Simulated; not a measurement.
# Al: crystal structure

Al in the orthorhombic space group Cmcm, with a = 2.860 Å, b = 4.883 Å and c = 4.665 Å. Cell and atoms were relaxed with PBEsol.

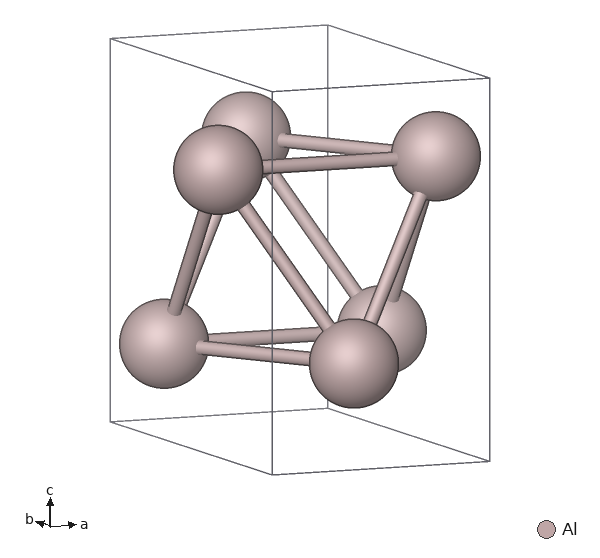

An atom on a face belongs half to this cell, one on an edge a quarter and one at a corner an eighth, since the neighbouring cells share it. That gives:

| element | place | drawn | share of each | atoms |
| --- | --- | --- | --- | --- |
| Al | on a face | 4 | 1/2 | 2 |
| Al | inside | 2 | 1 | 2 |

So the cell holds 4 Al.

Its volume is 65.15 Å³ and the atoms in it weigh 107.93 u, so the density is 107.93 × 1.6605 / 65.15 = 2.75 g/cm³.

Al normally takes another structure (Fm3̄m).

The underlying crystal structure is not the ambient form of Al, or its cell was measured under non-ambient conditions.

The run (cell relaxation, PBEsol, Al, 2 atoms, k-mesh 16×16×8, cutoff 544.2 eV) took 15 s on 4 threads of Arm Neoverse V2, shared host.
